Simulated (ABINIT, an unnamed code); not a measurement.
**A GW run on Sr2GaSbO6 (Fm-3m) in ABINIT, with inputs changed**

What do changed inputs do to GW on Sr2GaSbO6 (Fm-3m)?

Main program and level: ABINIT 10.8.3; LDA and many-body steps on it, plane waves.

### 1. Starting point

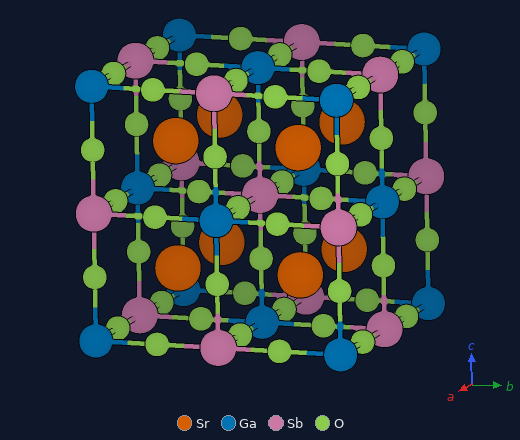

The cell as given, slightly off an axis (strontium orange, gallium blue, antimony pink, oxygen green). This picture shows the conventional cell, with its axes. Some periodic images of atoms are drawn too.

The cell and positions are those that the Materials Project relaxed with its own functionals (PBE, PBE+U or r2SCAN), kept fixed. Spin-orbit coupling is left out unless a step names it.

### 2. Screening, 2×2×2 mesh, 134 bands, screening to 114.3 eV

This step: ABINIT 10.8.3; RPA screening on LDA, plane waves, norm-conserving pseudopotentials.

The RPA dielectric matrix is built and inverted for each q.

run.abi

```
acell 3*1.0 Angstrom
rprim 
  -0.000000000000 3.988719000000 3.988719000000
  3.988719000000 0.000000000000 3.988719000000
  3.988719000000 3.988719000000 0.000000000000
ntypat 4
znucl 38 31 51 8
natom 10
typat 1 1 2 3 4 4 4 4 4 4
xred 
  0.250000000000 0.250000000000 0.250000000000
  0.750000000000 0.750000000000 0.750000000000
  0.000000000000 0.000000000000 0.000000000000
  0.500000000000 0.500000000000 0.500000000000
  0.749888000000 0.250112000000 0.749888000000
  0.250112000000 0.250112000000 0.749888000000
  0.749888000000 0.749888000000 0.250112000000
  0.749888000000 0.250112000000 0.250112000000
  0.250112000000 0.749888000000 0.250112000000
  0.250112000000 0.749888000000 0.749888000000
pp_dirpath "pseudos"
pseudos "Sr.upf, Ga.upf, Sb.upf, O.upf"
ecut 45
ngkpt 2 2 2
nshiftk 1
shiftk 0 0 0
kptopt 1
chksymbreak 0
istwfk *1
occopt 1
irdwfk 1
optdriver 3
nband 134
ecuteps 4.2
inclvkb 2
awtr 1
symchi 1
indata_prefix "in"
outdata_prefix "out"
tmpdata_prefix "tmp"
```

The run is started by

```sh
$ OMP_NUM_THREADS=1 mpirun -n 4 abinit run.abi > log
```

What it wrote:

```text
.Version 10.8.3 of ABINIT. v10.8.2 released Aug 2026.

 Symmetries : space group Fm -3 m (#225); Bravais cF (face-center cubic)
[... echo of the input left out ...]
== DATASET  1 ==================================================================
-   mpi_nproc: 4, omp_nthreads: 1 (-1 if OMP is not activated)

--- !DatasetInfo
iteration_state: {dtset: 1, }
dimensions: {natom: 10, nkpt: 3, mband: 134, nsppol: 1, nspinor: 1, nspden: 1, mpw: 12390, }
cutoff_energies: {ecut:  45.0, pawecutdg:  -1.0, }
electrons: {nelect:   1.00000000E+02, charge:   0.00000000E+00, occopt:   1.00000000E+00, tsmear:   1.00000000E-02, }

 SCREENING: Calculation of the susceptibility and dielectric matrices

 Based on a program developped by R.W. Godby, V. Olevano, G. Onida, and L. Reining.
 Incorporated in ABINIT by V. Olevano, G.-M. Rignanese, and M. Torrent.
.Using double precision arithmetic ; gwpc =  8

[... cell and pseudopotentials left out ...]
--------------------------------------------------------------------------------

 ==== K-mesh for the wavefunctions ====
 Number of points in the irreducible wedge :     3
[... list of points left out ...]
 Together with 48 symmetry operations and time-reversal symmetry
 yields     8 points in the full Brillouin Zone.

 ==== Q-mesh for the screening function ====
 Number of points in the irreducible wedge :     3
[... list of points left out ...]
 Together with 48 symmetry operations and time-reversal symmetry
 yields     8 points in the full Brillouin Zone.

 setmesh: FFT mesh size selected  =    45x   45x   45
          total number of points  =        91125

 vcoul_init : cutoff-mode = AUXILIARY_FUNCTION
 q-points for optical limit:   1
     1)      0.000010    0.000020    0.000030

- screening: taking advantage of time-reversal symmetry
- Maximum band index for partially occupied states nbvw = 50
- Remaining bands to be divided among processors   nbcw = 84
- Number of bands treated by each node ~21

 Number of electrons calculated from density =  100.0000; Expected =  100.0000
 average of density, n =  0.116754
 r_s =    1.2692
 omega_plasma =   32.9604 [eV]

 calculating chi0 at frequencies [eV] :
  1    0.000000E+00    0.000000E+00
  2    0.000000E+00    3.296037E+01

--------------------------------------------------------------------------------
  q-point number  1        q = ( 0.000000, 0.000000, 0.000000) [r.l.u.]
--------------------------------------------------------------------------------
[... chi0 elements left out ...]
 For q-point:  0.000010 0.000020 0.000030
  dielectric constant =   9.4045
  dielectric constant without local fields =  10.0331

  Average fulfillment of the sum rule on Im[epsilon] for q-point    1 :     35.64  [%]
[... wings left out ...]
  q-point number  2        q = ( 0.500000, 0.000000, 0.000000) [r.l.u.]
--------------------------------------------------------------------------------
[... chi0 elements left out ...]
  Average fulfillment of the sum rule on Im[epsilon] for q-point    2 :     41.30  [%]

 [... 1 further q-points ...]
```

The job ended after 3.1 min (4 MPI ranks of Arm Neoverse N1, shared host; peak memory 2.4 GiB; 12 min of CPU time).

Numbers from this step:

| Item | Value |
| --- | --- |
| ε∞ with local fields, on this mesh, along the program's q direction | 9.405 |
| the same without local fields | 10.03 |
| plasma frequency | 32.96 eV |
| plane waves in the screening matrix | 339 |

Local fields lower ε∞ by 6 %. On a Γ-centred mesh this coarse the value itself is usually too large, while a short band sum pulls it down.

### 3. Base

The self-energy is evaluated for the states that the input lists, and the levels follow from it, in one-shot runs by the linearised quasiparticle equation.

This step: G0W0 on LDA, plane waves, norm-conserving pseudopotentials.

Edit run.abi of step 2 so:

```diff
@@ -31,8 +31,15 @@
 irdwfk 1
-optdriver 3
+optdriver 4
 nband 134
+gwcalctyp 0
+ecutsigx 45
+symsigma 1
+nkptgw 1
+kptgw 
+  0.0000000000 0.0000000000 0.0000000000
+bdgw 
+  48 53
 ecuteps 4.2
-inclvkb 2
-awtr 1
-symchi 1
+irdscr 1
+ppmodel 1
 indata_prefix "in"
```

What it wrote:

```text
.Version 10.8.3 of ABINIT. v10.8.2 released Aug 2026.

 Symmetries : space group Fm -3 m (#225); Bravais cF (face-center cubic)
[... echo of the input left out ...]
== DATASET  1 ==================================================================
-   mpi_nproc: 4, omp_nthreads: 1 (-1 if OMP is not activated)

--- !DatasetInfo
iteration_state: {dtset: 1, }
dimensions: {natom: 10, nkpt: 3, mband: 134, nsppol: 1, nspinor: 1, nspden: 1, mpw: 12390, }
cutoff_energies: {ecut:  45.0, pawecutdg:  -1.0, }
electrons: {nelect:   1.00000000E+02, charge:   0.00000000E+00, occopt:   1.00000000E+00, tsmear:   1.00000000E-02, }

 SIGMA: Calculation of the GW corrections

 Based on a program developped by R.W. Godby, V. Olevano, G. Onida, and L. Reining.
 Incorporated in ABINIT by V. Olevano, G.-M. Rignanese, and M. Torrent.
.Using double precision arithmetic ; gwpc =  8

[... cell and pseudopotentials left out ...]
--------------------------------------------------------------------------------

 ==== K-mesh for the wavefunctions ====
 Number of points in the irreducible wedge :     3
[... list of points left out ...]
 Together with 48 symmetry operations and time-reversal symmetry
 yields     8 points in the full Brillouin Zone.

 ==== Q-mesh for screening function ====
 Number of points in the irreducible wedge :     3
[... list of points left out ...]
 Together with 48 symmetry operations and time-reversal symmetry
 yields     8 points in the full Brillouin Zone.

 vcoul_init : cutoff-mode = AUXILIARY_FUNCTION
 q-points for optical limit:   1
     1)      0.000010    0.000020    0.000030
 setmesh: FFT mesh size selected  =    72x   72x   72
          total number of points  =       373248

 Number of electrons calculated from density =  100.0000; Expected =  100.0000
 average of density, n =  0.116754
 r_s =    1.2692
 omega_plasma =   32.9604 [eV]

 === KS Band Gaps ===
  >>>> For spin  1
   Minimum direct gap =   0.5593 [eV], located at k-point      :   0.0000  0.0000  0.0000
   Fundamental gap    =   0.5593 [eV], Top of valence bands at :   0.0000  0.0000  0.0000
                                       Bottom of conduction at :   0.0000  0.0000  0.0000
 SIGMA fundamental parameters:
 PLASMON POLE MODEL  1
 number of plane-waves for SigmaX                12339
 number of plane-waves for SigmaC and W            339
 number of plane-waves for wavefunctions         12339
 number of bands                                   134
 number of independent spin polarizations            1
 number of spinorial components                      1
 number of k-points in IBZ                           3
 number of q-points in IBZ                           3
 number of symmetry operations                      48
 number of k-points in BZ                            8
 number of q-points in BZ                            8
 number of frequencies for dSigma/dE                 9
 frequency step for dSigma/dE [eV]                0.25
 number of omega for Sigma on real axis              0
 max omega for Sigma on real axis  [eV]           0.00
 zcut for avoiding poles [eV]                     0.10

 EPSILON^-1 parameters (SCR file):
 dimension of the eps^-1 matrix on file            339
 dimension of the eps^-1 matrix used               339
 number of plane-waves for wavefunctions         12339
 number of bands                                   134
 number of q-points in IBZ                           3
 number of frequencies                               2
 number of real frequencies                          1
 number of imag frequencies                          1

 matrix elements of self-energy operator (all in [eV])

 Perturbative Calculation

--- !SelfEnergy_ee
iteration_state: {dtset: 1, }
kpoint     : [   0.000,    0.000,    0.000, ]
spin       : 1
KS_gap     :    0.559
QP_gap     :    2.428
Delta_QP_KS:    1.869
data: !SigmaeeData |
     Band     E0 <VxcDFT>   SigX SigC(E0)      Z dSigC/dE  Sig(E)    E-E0       E
       48   6.461 -19.941 -25.149   5.328   0.783  -0.277 -19.847   0.094   6.554
       49   6.461 -19.941 -25.149   5.328   0.783  -0.277 -19.847   0.094   6.554
       50   6.461 -19.941 -25.149   5.328   0.783  -0.277 -19.847   0.094   6.554
       51   7.020 -17.718 -12.803  -2.557   0.832  -0.201 -15.755   1.963   8.982
       52  11.720 -10.800  -5.228  -3.570   0.859  -0.164  -9.081   1.719  13.440
       53  11.720 -10.800  -5.228  -3.570   0.859  -0.164  -9.081   1.719  13.440

== END DATASET(S) ==============================================================
================================================================================

 -outvars: echo values of variables after computation  --------
           etotal      0.0000000000E+00
            nband         134
             nkpt           3
          spgroup         225
 [... the other variables as echoed above ...]

 Calculation completed.
```

Wall time 25 s (4 MPI ranks); peak memory 2.2 GiB.

This step gave:

```
G0W0 gap on the points computed              : 2.428 eV
starting gap on the mesh                     : 0.5595 eV
k of the valence top                         : 0, 0, 0
k of the conduction bottom                   : 0, 0, 0
Z at the valence top                         : 0.783
Z at the conduction bottom                   : 0.832
least direct G0W0 gap on the computed points : 2.428 eV
```

The gap on the mesh goes from 0.56 eV to 2.43 eV, a correction of +1.87 eV.

### 4. Exchange cutoff

Edit run.abi of step 3 so:

```diff
@@ -34,3 +34,3 @@
 gwcalctyp 0
-ecutsigx 45
+ecutsigx 13.5
 symsigma 1
```

What it wrote:

```text
.Version 10.8.3 of ABINIT. v10.8.2 released Aug 2026.

 Symmetries : space group Fm -3 m (#225); Bravais cF (face-center cubic)
[... echo of the input left out ...]
== DATASET  1 ==================================================================
-   mpi_nproc: 4, omp_nthreads: 1 (-1 if OMP is not activated)

--- !DatasetInfo
iteration_state: {dtset: 1, }
dimensions: {natom: 10, nkpt: 3, mband: 134, nsppol: 1, nspinor: 1, nspden: 1, mpw: 12390, }
cutoff_energies: {ecut:  45.0, pawecutdg:  -1.0, }
electrons: {nelect:   1.00000000E+02, charge:   0.00000000E+00, occopt:   1.00000000E+00, tsmear:   1.00000000E-02, }

 SIGMA: Calculation of the GW corrections

 Based on a program developped by R.W. Godby, V. Olevano, G. Onida, and L. Reining.
 Incorporated in ABINIT by V. Olevano, G.-M. Rignanese, and M. Torrent.
.Using double precision arithmetic ; gwpc =  8

[... cell and pseudopotentials left out ...]
--------------------------------------------------------------------------------

 ==== K-mesh for the wavefunctions ====
 Number of points in the irreducible wedge :     3
[... list of points left out ...]
 Together with 48 symmetry operations and time-reversal symmetry
 yields     8 points in the full Brillouin Zone.

 ==== Q-mesh for screening function ====
 Number of points in the irreducible wedge :     3
[... list of points left out ...]
 Together with 48 symmetry operations and time-reversal symmetry
 yields     8 points in the full Brillouin Zone.

 vcoul_init : cutoff-mode = AUXILIARY_FUNCTION
 q-points for optical limit:   1
     1)      0.000010    0.000020    0.000030
 setmesh: FFT mesh size selected  =    50x   50x   50
          total number of points  =       125000

 Number of electrons calculated from density =  100.0000; Expected =  100.0000
[...]
number of k-points in BZ                            8
 number of q-points in BZ                            8
 number of frequencies for dSigma/dE                 9
 frequency step for dSigma/dE [eV]                0.25
 number of omega for Sigma on real axis              0
 max omega for Sigma on real axis  [eV]           0.00
 zcut for avoiding poles [eV]                     0.10

 EPSILON^-1 parameters (SCR file):
 dimension of the eps^-1 matrix on file            339
 dimension of the eps^-1 matrix used               339
 number of plane-waves for wavefunctions         12339
 number of bands                                   134
 number of q-points in IBZ                           3
 number of frequencies                               2
 number of real frequencies                          1
 number of imag frequencies                          1

 matrix elements of self-energy operator (all in [eV])

 Perturbative Calculation

--- !SelfEnergy_ee
iteration_state: {dtset: 1, }
kpoint     : [   0.000,    0.000,    0.000, ]
spin       : 1
KS_gap     :    0.559
QP_gap     :    2.691
Delta_QP_KS:    2.131
data: !SigmaeeData |
     Band     E0 <VxcDFT>   SigX SigC(E0)      Z dSigC/dE  Sig(E)    E-E0       E
       48   6.461 -19.941 -24.919   5.328   0.783  -0.277 -19.667   0.273   6.734
       49   6.461 -19.941 -24.919   5.328   0.783  -0.277 -19.667   0.273   6.734
       50   6.461 -19.941 -24.919   5.328   0.783  -0.277 -19.667   0.273   6.734
       51   7.020 -17.718 -12.271  -2.557   0.832  -0.201 -15.313   2.405   9.425
       52  11.720 -10.800  -5.224  -3.570   0.859  -0.164  -9.077   1.723  13.443
       53  11.720 -10.800  -5.224  -3.570   0.859  -0.164  -9.077   1.723  13.443

== END DATASET(S) ==============================================================
================================================================================

 -outvars: echo values of variables after computation  --------
           etotal      0.0000000000E+00
            nband         134
             nkpt           3
          spgroup         225
 [... the other variables as echoed above ...]

 Calculation completed.
```

Run time: 23 s. Hardware: 4 MPI ranks; peak memory 1.6 GiB.

Numbers from this step:

| Property | Result |
| --- | --- |
| G0W0 gap on the points computed | 2.691 eV |
| starting gap on the mesh | 0.5595 eV |
| k of the valence top | 0, 0, 0 |
| k of the conduction bottom | 0, 0, 0 |
| Z at the valence top | 0.783 |
| Z at the conduction bottom | 0.832 |
| least direct G0W0 gap on the computed points | 2.691 eV |

### 5. Contour deformation on a plasmon-pole file

Edit run.abi of step 4 so:

```diff
@@ -33,4 +33,4 @@
 nband 134
-gwcalctyp 0
-ecutsigx 13.5
+gwcalctyp 2
+ecutsigx 45
 symsigma 1
@@ -43,3 +43,2 @@
 irdscr 1
-ppmodel 1
 indata_prefix "in"
```

What it wrote:

```text
.Version 10.8.3 of ABINIT. v10.8.2 released Aug 2026.

 Symmetries : space group Fm -3 m (#225); Bravais cF (face-center cubic)
================================================================================
 Values of the parameters that define the memory need of the present run
     intxc =       0    ionmov =       0      iscf =       7    lmnmax =       6
     lnmax =       6     mgfft =      72  mpssoang =       3    mqgrid =    3001
     natom =      10  nloc_mem =       1    nspden =       1   nspinor =       1
    nsppol =       1      nsym =      48    n1xccc =    2501    ntypat =       4
    occopt =       1   xclevel =       1
-    mband =         134        mffmem =           1         mkmem =           1
       mpw =       12390          nfft =      373248          nkpt =           3
================================================================================
  Rough estimation (10% accuracy) of disk space for files :
================================================================================

--------------------------------------------------------------------------------
------------- Echo of variables that govern the present computation ------------
--------------------------------------------------------------------------------
 -outvars: echo values of preprocessed input variables --------
            acell      1.8897261259E+00  1.8897261259E+00  1.8897261259E+00 Bohr

             bdgw          48      53
      chksymbreak           0
             ecut      4.50000000E+01 Hartree
          ecuteps      4.20000000E+00 Hartree
         ecutsigx      4.50000000E+01 Hartree
          ecutwfn      4.50000000E+01 Hartree
-          fftalg         312
        gwcalctyp           2
           irdscr           1
           irdwfk           1

[...]
setmesh: FFT mesh size selected  =    72x   72x   72
          total number of points  =       373248

 Number of electrons calculated from density =  100.0000; Expected =  100.0000
 average of density, n =  0.116754
 r_s =    1.2692
 omega_plasma =   32.9604 [eV]

 === KS Band Gaps ===
  >>>> For spin  1
   Minimum direct gap =   0.5593 [eV], located at k-point      :   0.0000  0.0000  0.0000
   Fundamental gap    =   0.5593 [eV], Top of valence bands at :   0.0000  0.0000  0.0000
                                       Bottom of conduction at :   0.0000  0.0000  0.0000
 SIGMA fundamental parameters:
 CONTOUR DEFORMATION
 number of plane-waves for SigmaX                12339
 number of plane-waves for SigmaC and W            339
 number of plane-waves for wavefunctions         12339
 number of bands                                   134
 number of independent spin polarizations            1
 number of spinorial components                      1
 number of k-points in IBZ                           3
 number of q-points in IBZ                           3
 number of symmetry operations                      48
 number of k-points in BZ                            8
 number of q-points in BZ                            8
 number of frequencies for dSigma/dE                 9
 frequency step for dSigma/dE [eV]                0.25
 number of omega for Sigma on real axis              0
 max omega for Sigma on real axis  [eV]           0.00
 zcut for avoiding poles [eV]                     0.10

 EPSILON^-1 parameters (SCR file):
 dimension of the eps^-1 matrix on file            339
 dimension of the eps^-1 matrix used               339
 number of plane-waves for wavefunctions         12339
 number of bands                                   134
 number of q-points in IBZ                           3
 number of frequencies                               2
 number of real frequencies                          1
 number of imag frequencies                          1

 matrix elements of self-energy operator (all in [eV])

 Perturbative Calculation

--- !ERROR
message: |
    Fatal error

--- !ERROR
message: |
    Fatal error

--- from the log ---
Fatal error
```

The job ended after 15 s (4 MPI ranks; peak memory 2.1 GiB).

The run stopped with an error after 15 s.

The fault put into this input: contour deformation on a plasmon-pole file.

### 6. The runs together

Times are wall times on 4 MPI ranks of Arm Neoverse N1, shared host, good to a factor of about two. A run's time includes the screening step that it read.

| run | mesh | bands | screening cutoff (eV) | DFT gap (eV) | gap on the mesh (eV) | direct (eV) | ε∞ used | time |
| --- | --- | --- | --- | --- | --- | --- | --- | --- |
| base | 2×2×2 | 134 | 114.3 | 0.559 | 2.428 | 2.428 | 9.40 | 3.5 min |
| exchange cutoff | 2×2×2 | 134 | 114.3 | 0.559 | 2.691 | 2.691 | 9.40 | 3.5 min |

### 7. What came out

```yaml
base: 2.428 eV
exchange_cutoff: 2.691 eV
known_limits: not at the basis limit; no spin-orbit coupling; coarse k mesh
```

In words: Exchange cutoff: +0.263 eV against base (keys changed: ecutsigx). Bands and cutoff are finite, so the gap is not at the basis limit. The miss can reach some tenths of an eV and take either sign; the mesh is an error of its own. In the G0W0 runs levels were corrected at 1 k point alone, so a gap called «on the mesh» is the least over those, and an edge elsewhere would be missed. The 2×2×2 mesh is coarse for this cell, which bears on the long-range parts of exchange and screening. The many-body steps are scalar-relativistic: spin-orbit coupling is not in them.

[Paths, hosts, dates, memory and timing lines, banners, echoed tables and standing remarks are left out of the program output.]

[Logs are printed without paths, hosts, clocks, repeated set-up lines and the standing remarks that a program may print on its own settings, such as how far it seeks lower states.]

[Runs of the session that timed out or met a known fault of the program may be left out.]

[Hosts, paths, dates, database ids (printed as entryN), source tags and the programs' standing remarks are cut or masked in the printed files.]

[G0W0 gaps are taken among the corrected bands and points alone; a level outside them can change the order at an edge.]

[Where the unnamed code stands beside ABINIT at settings called matched, ABINIT's density can come from a denser mesh and the files from another edition; pairs whose starting gaps differed by over 0.03 eV were left out, so agreement reads better than it is.]
